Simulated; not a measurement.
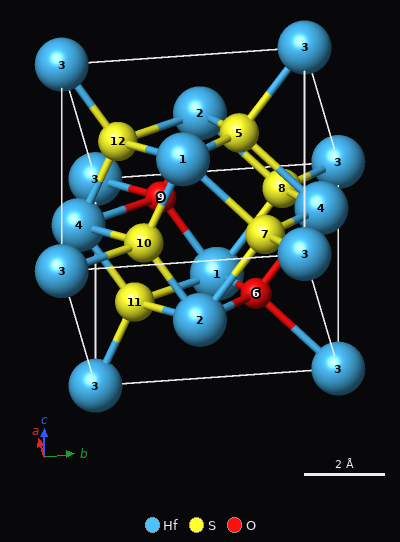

*The structure as given in the input (ball-and-stick view of the cell of the calculation, set on other vectors, seen at an oblique angle; atoms are numbered from 1 in the order of the input).*

# Geometry relaxation of Hf₂S₃O (part 1 of 3)

Hf₂S₃O (12 atoms in the cell), computed with DFT PBE, scalar-relativistic, plane waves, PAW, no spin polarisation.

The structure derives from a Materials Project entry. It belongs to a series of runs on one base structure; here: 6 of 8 O sites taken by S, cell and atoms relaxed. Figures and captions count atoms from 1; the log counts them from 0 in places.

### What the program printed
```
Engine: dft, x86_64-unknown-linux-gnu
Pseudopotentials: kind: paw
Pseudopotential: Hf, paw, valence charge 26, recommended cutoff 420 eV (normal), Hf.paw
Pseudopotential: S, paw, valence charge 6, recommended cutoff 420 eV (normal), S.paw
Pseudopotential: O, paw, valence charge 6, recommended cutoff 420 eV (normal), O.paw
Functional definition: PBE
  parameter kappa = 0.804
  parameter beta = 0.06672455060314922
  exchange = pbe_x(kappa = kappa, mu = beta*pi^2/3)
  correlation = pbe_c(beta = beta)
Crystal: 12 atoms, lattice volume = 215.324 Å³
Basis set: ecut = 420 eV, 4201 PW (Γ), exchange–correlation on 80×80×90 points (8 copies of the dense FFT grid, shifted against one another)
Bands: 92, of which v1, the nominal top of the filled ones, is band 76 counted from 1 (75 counted from 0)
Symmetry: 4 space group operations
Space group: P2221 (ITA 17), of the structure as read, at distance tolerance 6.0e-5 Å
k-points: 64 of 216 (time reversal used)
Non-local potential: Hf, projectors of the file, l = 0: 3, l = 1: 2, l = 2: 2, l = 3: 3
Non-local potential: S, projectors of the file, l = 0: 2, l = 1: 2, l = 2: 2
Non-local potential: O, projectors of the file, l = 0: 2, l = 1: 2, l = 2: 1
PAW form: soft (Blöchl's): semilocal exchange-correlation on the pseudo side does not see the compensation charge
PAW one-centre angular grid: Hf, 590 points (default); XC on 64 Gauss nodes
PAW one-centre angular grid: S, 110 points (default); XC on 64 Gauss nodes
PAW one-centre angular grid: O, 110 points (default); XC on 64 Gauss nodes
Initial density: superposition of atomic densities (neutral atoms: chi_scale 0, normalization atom), corrected by the library's trained network
Initial wavefunctions: pseudopotential atomic-orbital guess
Functional: x = pbe(κ = 0.804, μ = 0.2195149727645171), c = pbe(β = 0.06672455060314922)
SCF iter   1: F=—  HF=-69445.249730 eV  |F-HF|=—  |Δ(HF+E_count)|=         —  Δρ=3.71e-3  dr2=2.46e-2  ethr=1.77e-3  ⟨swp⟩=6.0  Hψ=20286  notcnv=0  defer=11
preconditioner: auto → Resta (q_TF=auto, 2.574 Å⁻¹)  ε∞=6.4  [insulator: Δε(μ)=1.067 eV  Ē_g=11.975 eV  σ=0.020 eV  W_gap=1.00  n_scr=64 (ndim 8)  ℏωp=27.7 eV  f_vac=0.050  D(μ)=0.00/eV (n_scr^D=0)  ε∞_Penn≈6.4]
SCF iter   2: F=—  HF=-69445.249587 eV  |F-HF|=—  |Δ(HF+E_count)|=   1.43e-4  Δρ=2.23e-3  dr2=6.89e-3  ethr=1.62e-5  ⟨swp⟩=2.0  Hψ=11131  notcnv=0  defer=517
SCF iter   3: F=—  HF=-69445.250856 eV  |F-HF|=—  |Δ(HF+E_count)|=   1.27e-3  Δρ=1.20e-3  dr2=2.62e-3  ethr=4.53e-6  ⟨swp⟩=2.0  Hψ=9642  notcnv=0  defer=517
SCF iter   4: F=—  HF=-69445.251755 eV  |F-HF|=—  |Δ(HF+E_count)|=   9.00e-4  Δρ=2.33e-4  dr2=1.60e-4  ethr=1.72e-6  ⟨swp⟩=2.0  Hψ=7724  notcnv=0  defer=517
SCF iter   5: F=—  HF=-69445.251803 eV  |F-HF|=—  |Δ(HF+E_count)|=   4.74e-5  Δρ=9.42e-5  dr2=1.92e-5  ethr=1.05e-7  ⟨swp⟩=2.0  Hψ=7893  notcnv=0  defer=517
SCF iter   6: F=—  HF=-69445.252009 eV  |F-HF|=—  |Δ(HF+E_count)|=   2.07e-4  Δρ=3.76e-5  dr2=4.30e-6  ethr=1.26e-8  ⟨swp⟩=2.0  Hψ=10235  notcnv=0  defer=517
SCF iter   7: F=—  HF=-69445.252009 eV  |F-HF|=—  |Δ(HF+E_count)|=   4.13e-7  Δρ=1.54e-5  dr2=6.27e-7  ethr=2.83e-9  ⟨swp⟩=2.0  Hψ=10235  notcnv=0  defer=517
SCF iter   8: F=-69445.252010 eV  HF=-69445.252010 eV  |F-HF|=1.79e-7  |Δ(HF+E_count)|=   1.03e-6  Δρ=5.68e-6  dr2=8.67e-8  ethr=6.58e-11  ⟨swp⟩=11.0  Hψ=44592  notcnv=0
SCF 1 converged in 8 iterations: F = -69445.252010 eV  dr2 = 8.67e-8
  greatest PAW one-centre occupation: 0.999 electrons in one spin orbital (limit 2), on the Hf atom at site 0 (counted from 0), in its partial waves of l = 0
relax step   1: F+E_penalty+E_count = -69445.25201022 eV  Δ(F+E_penalty+E_count) = +0.000e0 eV  max|allowed force component| = 3.036e0 eV/Å  Δτ_max = 0.0000 Å  P = +4.165 GPa  Ω = 215.324 Å³  (8 SCF iters, dr2 threshold 1.00e-7 eV, accepted)
Crystal: 12 atoms, lattice volume = 218.532 Å³
Basis set: ecut = 420 eV, 4285 PW (Γ), exchange–correlation on 80×80×90 points (8 copies of the dense FFT grid, shifted against one another)
Initial density: handed on by an earlier stage of this run
Initial wavefunctions: those handed on with the density
iter 1 solved again at ethr=2.96e-4 eV; its pass at ethr=3.10e-3 eV (dr2=4.50e-1 eV) is discarded
SCF iter   1: F=—  HF=-69446.947197 eV  |F-HF|=—  |Δ(HF+E_count)|=         —  Δρ=1.88e-2  dr2=4.49e-1  ethr=2.96e-4  ⟨swp⟩=3.0  Hψ=26538  notcnv=0
preconditioner: auto → Resta (q_TF=auto, 2.568 Å⁻¹)  ε∞=6.2  [insulator: Δε(μ)=0.774 eV  Ē_g=12.025 eV  σ=0.020 eV  W_gap=1.00  n_scr=64 (ndim 8)  ℏωp=27.5 eV  f_vac=0.049  D(μ)=0.00/eV (n_scr^D=0)  ε∞_Penn≈6.2]
SCF iter   2: F=—  HF=-69446.864894 eV  |F-HF|=—  |Δ(HF+E_count)|=   8.23e-2  Δρ=9.35e-3  dr2=9.56e-2  ethr=2.96e-4  ⟨swp⟩=3.1  Hψ=8370  notcnv=0
SCF iter   3: F=—  HF=-69446.856283 eV  |F-HF|=—  |Δ(HF+E_count)|=   8.61e-3  Δρ=5.02e-3  dr2=4.29e-2  ethr=6.29e-5  ⟨swp⟩=3.2  Hψ=12014  notcnv=0  defer=1
SCF iter   4: F=—  HF=-69446.850290 eV  |F-HF|=—  |Δ(HF+E_count)|=   5.99e-3  Δρ=1.02e-3  dr2=2.46e-3  ethr=2.82e-5  ⟨swp⟩=2.4  Hψ=10886  notcnv=0  defer=158
SCF iter   5: F=—  HF=-69446.850904 eV  |F-HF|=—  |Δ(HF+E_count)|=   6.14e-4  Δρ=2.77e-4  dr2=3.37e-4  ethr=1.62e-6  ⟨swp⟩=2.0  Hψ=9561  notcnv=0  defer=158
SCF iter   6: F=—  HF=-69446.851097 eV  |F-HF|=—  |Δ(HF+E_count)|=   1.93e-4  Δρ=1.58e-4  dr2=7.29e-5  ethr=2.22e-7  ⟨swp⟩=2.0  Hψ=10388  notcnv=0  defer=158
SCF iter   7: F=—  HF=-69446.851105 eV  |F-HF|=—  |Δ(HF+E_count)|=   7.66e-6  Δρ=5.45e-5  dr2=7.65e-6  ethr=4.79e-8  ⟨swp⟩=2.0  Hψ=10388  notcnv=0  defer=158
SCF iter   8: F=-69446.851114 eV  HF=-69446.851113 eV  |F-HF|=7.70e-7  |Δ(HF+E_count)|=   7.59e-6  Δρ=1.50e-5  dr2=6.43e-7  ethr=7.89e-10  ⟨swp⟩=10.2  Hψ=47416  notcnv=0
SCF 2 converged in 8 iterations: F = -69446.851114 eV  dr2 = 6.43e-7
[... from here on the iterations of each SCF are left out, up to the last one ...]
relax step   2: F+E_penalty+E_count = -69446.85111351 eV  Δ(F+E_penalty+E_count) = -1.599e0 eV  max|allowed force component| = 1.383e0 eV/Å  Δτ_max = 0.1987 Å  P = +0.499 GPa  Ω = 218.532 Å³  energy of the carried Pulay correction = -2.893e-3 eV  (8 SCF iters, dr2 threshold 1.20e-6 eV, accepted)
Crystal: 12 atoms, lattice volume = 219.610 Å³
Basis set: ecut = 420 eV, 4289 PW (Γ), exchange–correlation on 80×80×90 points (8 copies of the dense FFT grid, shifted against one another)
preconditioner: auto → Resta (q_TF=auto, 2.566 Å⁻¹)  ε∞=6.1  [insulator: Δε(μ)=0.846 eV  Ē_g=12.130 eV  σ=0.020 eV  W_gap=1.00  n_scr=64 (ndim 8)  ℏωp=27.4 eV  f_vac=0.046  D(μ)=0.00/eV (n_scr^D=0)  ε∞_Penn≈6.1]
SCF 3 converged in 9 iterations: F = -69448.009785 eV  dr2 = 9.73e-7
relax step   3: F+E_penalty+E_count = -69448.00978453 eV  Δ(F+E_penalty+E_count) = -1.159e0 eV  max|allowed force component| = 1.572e0 eV/Å  Δτ_max = 0.1951 Å  P = +2.144 GPa  Ω = 219.610 Å³  energy of the carried Pulay correction = -3.855e-3 eV  (9 SCF iters, dr2 threshold 1.20e-6 eV, accepted)
Crystal: 12 atoms, lattice volume = 227.268 Å³
Basis set: ecut = 420 eV, 4429 PW (Γ), exchange–correlation on 80×80×90 points (8 copies of the dense FFT grid, shifted against one another)
preconditioner: auto → Resta (q_TF=auto, 2.551 Å⁻¹)  ε∞=5.9  [insulator: Δε(μ)=0.876 eV  Ē_g=12.216 eV  σ=0.020 eV  W_gap=1.00  n_scr=72 (ndim 8)  ℏωp=27.0 eV  f_vac=0.051  D(μ)=0.00/eV (n_scr^D=0)  ε∞_Penn≈5.9]
SCF 4 converged in 10 iterations: F = -69448.626096 eV  dr2 = 1.59e-7
relax step   4: F+E_penalty+E_count = -69448.62609576 eV  Δ(F+E_penalty+E_count) = -6.163e-1 eV  max|allowed force component| = 1.670e0 eV/Å  Δτ_max = 0.1953 Å  P = +3.415 GPa  Ω = 227.268 Å³  energy of the carried Pulay correction = -1.056e-2 eV  (10 SCF iters, dr2 threshold 1.20e-6 eV, accepted)
Crystal: 12 atoms, lattice volume = 232.911 Å³
Basis set: ecut = 420 eV, 4541 PW (Γ), exchange–correlation on 80×80×90 points (8 copies of the dense FFT grid, shifted against one another)
preconditioner: auto → Resta (q_TF=auto, 2.541 Å⁻¹)  ε∞=5.9  [insulator: Δε(μ)=1.178 eV  Ē_g=12.062 eV  σ=0.020 eV  W_gap=1.00  n_scr=80 (ndim 8)  ℏωp=26.7 eV  f_vac=0.055  D(μ)=0.00/eV (n_scr^D=0)  ε∞_Penn≈5.9]
SCF 5 converged in 9 iterations: F = -69448.836396 eV  dr2 = 3.25e-7
relax step   5: F+E_penalty+E_count = -69448.83639572 eV  Δ(F+E_penalty+E_count) = -2.103e-1 eV  max|allowed force component| = 5.112e-1 eV/Å  Δτ_max = 0.1939 Å  P = -0.319 GPa  Ω = 232.911 Å³  energy of the carried Pulay correction = -1.535e-2 eV  (9 SCF iters, dr2 threshold 1.20e-6 eV, accepted)
Crystal: 12 atoms, lattice volume = 231.377 Å³
Basis set: ecut = 420 eV, 4501 PW (Γ), exchange–correlation on 80×80×90 points (8 copies of the dense FFT grid, shifted against one another)
preconditioner: auto → Resta (q_TF=auto, 2.544 Å⁻¹)  ε∞=5.9  [insulator: Δε(μ)=1.062 eV  Ē_g=12.098 eV  σ=0.020 eV  W_gap=1.00  n_scr=72 (ndim 8)  ℏωp=26.7 eV  f_vac=0.051  D(μ)=0.00/eV (n_scr^D=0)  ε∞_Penn≈5.9]
SCF 6 converged in 8 iterations: F = -69448.989982 eV  dr2 = 6.61e-7
relax step   6: F+E_penalty+E_count = -69448.98998239 eV  Δ(F+E_penalty+E_count) = -1.536e-1 eV  max|allowed force component| = 1.883e-1 eV/Å  Δτ_max = 0.1119 Å  P = -0.481 GPa  Ω = 231.377 Å³  energy of the carried Pulay correction = -1.406e-2 eV  (8 SCF iters, dr2 threshold 1.20e-6 eV, accepted)
Crystal: 12 atoms, lattice volume = 229.921 Å³
Basis set: ecut = 420 eV, 4485 PW (Γ), exchange–correlation on 80×80×90 points (8 copies of the dense FFT grid, shifted against one another)
preconditioner: auto → Resta (q_TF=auto, 2.546 Å⁻¹)  ε∞=5.9  [insulator: Δε(μ)=0.967 eV  Ē_g=12.114 eV  σ=0.020 eV  W_gap=1.00  n_scr=64 (ndim 8)  ℏωp=26.8 eV  f_vac=0.048  D(μ)=0.00/eV (n_scr^D=0)  ε∞_Penn≈5.9]
SCF 7 converged in 7 iterations: F = -69449.010177 eV  dr2 = 5.20e-7
relax step   7: F+E_penalty+E_count = -69449.01017702 eV  Δ(F+E_penalty+E_count) = -2.019e-2 eV  max|allowed force component| = 7.186e-2 eV/Å  Δτ_max = 0.0614 Å  P = +0.835 GPa  Ω = 229.921 Å³  energy of the carried Pulay correction = -1.283e-2 eV  (7 SCF iters, dr2 threshold 1.20e-6 eV, accepted)
Crystal: 12 atoms, lattice volume = 231.351 Å³
Basis set: ecut = 420 eV, 4509 PW (Γ), exchange–correlation on 80×80×90 points (8 copies of the dense FFT grid, shifted against one another)
preconditioner: auto → Resta (q_TF=auto, 2.544 Å⁻¹)  ε∞=5.9  [insulator: Δε(μ)=1.016 eV  Ē_g=12.105 eV  σ=0.020 eV  W_gap=1.00  n_scr=64 (ndim 8)  ℏωp=26.7 eV  f_vac=0.051  D(μ)=0.00/eV (n_scr^D=0)  ε∞_Penn≈5.9]
SCF 8 converged in 6 iterations: F = -69449.016199 eV  dr2 = 2.80e-7
relax step   8: F+E_penalty+E_count = -69449.01619894 eV  Δ(F+E_penalty+E_count) = -6.022e-3 eV  max|allowed force component| = 1.789e-2 eV/Å  Δτ_max = 0.0113 Å  P = +0.072 GPa  Ω = 231.351 Å³  energy of the carried Pulay correction = -1.404e-2 eV  (6 SCF iters, dr2 threshold 1.20e-6 eV, accepted)
Crystal: 12 atoms, lattice volume = 231.530 Å³
preconditioner: auto → Resta (q_TF=auto, 2.543 Å⁻¹)  ε∞=5.9  [insulator: Δε(μ)=1.028 eV  Ē_g=12.103 eV  σ=0.020 eV  W_gap=1.00  n_scr=64 (ndim 8)  ℏωp=26.7 eV  f_vac=0.050  D(μ)=0.00/eV (n_scr^D=0)  ε∞_Penn≈5.9]
SCF 9 converged in 7 iterations: F = -69449.016154 eV  dr2 = 4.03e-9
relax step   9: F+E_penalty+E_count = -69449.01615369 eV  Δ(F+E_penalty+E_count) = +4.525e-5 eV  max|allowed force component| = 1.275e-2 eV/Å  Δτ_max = 0.0037 Å  P = -0.007 GPa  Ω = 231.530 Å³  energy of the carried Pulay correction = -1.419e-2 eV  (7 SCF iters, dr2 threshold 2.00e-8 eV, accepted)
Initial wavefunctions: pseudopotential atomic-orbital guess (no wavefunctions were taken with the density)
preconditioner: auto → Resta (q_TF=auto, 2.543 Å⁻¹)  ε∞=5.9  [insulator: Δε(μ)=1.026 eV  Ē_g=12.103 eV  σ=0.020 eV  W_gap=1.00  n_scr=64 (ndim 8)  ℏωp=26.7 eV  f_vac=0.050  D(μ)=0.00/eV (n_scr^D=0)  ε∞_Penn≈5.9]
SCF 10 converged in 7 iterations: F = -69449.039019 eV  dr2 = 3.11e-10
relax step  10: F+E_penalty+E_count = -69449.03901918 eV  Δ(F+E_penalty+E_count) = -2.287e-2 eV  max|allowed force component| = 1.194e-2 eV/Å  Δτ_max = 0.0000 Å  P = +0.123 GPa  Ω = 231.530 Å³  stress off target by 2.42e-1 GPa  SCF on the basis re-selected at this cell (its energy is not comparable with the rows above)  (7 SCF iters)
basis re-selected at this cell: Δ(F+E_penalty+E_count) = -2.287e-2 eV, ΔP = +0.129 GPa vs the last step (what re-selecting the basis moved, of the pressure what is left beyond the Pulay correction that the steps carried, after the strain that the cell walked since its last selection, with what the two solves' SCF thresholds leave and, on support functions, any second-order correction that the steps lacked; it is no measure of the basis error at this ecutwfc). This SCF's stress stands 2.42e-1 GPa from its target on what of the cell is left free (relax.cell.stress_tol is 1.50e-1 GPa) and its largest allowed force component is 1.19e-2 eV/Å (relax.f_tol is 1.50e-2 eV/Å): not within both, so this SCF does not close the relaxation
Crystal: 12 atoms, lattice volume = 231.960 Å³
preconditioner: auto → Resta (q_TF=auto, 2.543 Å⁻¹)  ε∞=5.9  [insulator: Δε(μ)=1.015 eV  Ē_g=12.101 eV  σ=0.020 eV  W_gap=1.00  n_scr=64 (ndim 8)  ℏωp=26.7 eV  f_vac=0.051  D(μ)=0.00/eV (n_scr^D=0)  ε∞_Penn≈5.9]
SCF 11 converged in 6 iterations: F = -69449.038974 eV  dr2 = 2.07e-8
relax step  11: F+E_penalty+E_count = -69449.03897414 eV  Δ(F+E_penalty+E_count) = +4.504e-5 eV  max|allowed force component| = 8.751e-3 eV/Å  Δτ_max = 0.0024 Å  P = -0.023 GPa  Ω = 231.960 Å³  energy of the carried Pulay correction = -3.528e-4 eV  (6 SCF iters, dr2 threshold 1.46e-7 eV, accepted)
iter 1 solved again at ethr=2.41e-7 eV; its pass at ethr=3.10e-3 eV (dr2=3.66e-4 eV) is discarded
SCF iter   1: F=—  HF=-69449.039475 eV  |F-HF|=—  |Δ(HF+E_count)|=         —  Δρ=2.49e-5  dr2=8.86e-8  ethr=2.41e-7  ⟨swp⟩=3.0  Hψ=36518  notcnv=0
eigensolver tolerance schedule: the retry pair's looser diagonalisation over-reported the residual by 4131.26 of it (diagonalisation noise at 0.47 of the residual, at the tolerance the schedule requests for it); recorded, not acted on — ethr = c·dr2/N_el stays at c = 1.0e-1
preconditioner: auto → Resta (q_TF=auto, 2.543 Å⁻¹)  ε∞=5.9  [insulator: Δε(μ)=1.014 eV  Ē_g=12.102 eV  σ=0.020 eV  W_gap=1.00  n_scr=64 (ndim 8)  ℏωp=26.7 eV  f_vac=0.050  D(μ)=0.00/eV (n_scr^D=0)  ε∞_Penn≈5.9]
SCF iter   2: F=—  HF=-69449.039357 eV  |F-HF|=—  |Δ(HF+E_count)|=   1.18e-4  Δρ=1.26e-5  dr2=3.05e-8  ethr=5.83e-11  ⟨swp⟩=3.0  Hψ=11830  notcnv=0
SCF iter   3: F=—  HF=-69449.039361 eV  |F-HF|=—  |Δ(HF+E_count)|=   3.59e-6  Δρ=6.80e-6  dr2=6.93e-9  ethr=2.01e-11  ⟨swp⟩=2.0  Hψ=9562  notcnv=0
SCF iter   4: F=—  HF=-69449.039362 eV  |F-HF|=—  |Δ(HF+E_count)|=   1.18e-6  Δρ=2.94e-6  dr2=1.94e-9  ethr=4.56e-12  ⟨swp⟩=2.0  Hψ=9713  notcnv=0
SCF iter   5: F=-69449.039362 eV  HF=-69449.039362 eV  |F-HF|=9.42e-9  |Δ(HF+E_count)|=   2.64e-7  Δρ=6.27e-7  dr2=4.29e-10  ethr=1.00e-12  ⟨swp⟩=6.4  Hψ=30577  notcnv=0
SCF 12 converged in 5 iterations: F = -69449.039362 eV  dr2 = 4.29e-10
relax step  12: F+E_penalty+E_count = -69449.03936216 eV  Δ(F+E_penalty+E_count) = -3.880e-4 eV  max|allowed force component| = 8.759e-3 eV/Å  Δτ_max = 0.0000 Å  P = -0.022 GPa  Ω = 231.960 Å³  stress off target by 6.15e-2 GPa  SCF on the basis re-selected at this cell (its energy is not comparable with the rows above)  (5 SCF iters)
```

Cost: the PBE cell relaxation behind this (12 atoms in its input) needed 12 min of wall time on 2 threads of Intel Xeon 6975P-C (Granite Rapids), with a peak memory of 1.2 GiB. The command was `dft run input.yaml --threads 2 --pin off --max-ram 5120MiB --backend cpu --events-out ev --progress --plain --runs-dir out`. The host was shared, and the program was a development build.
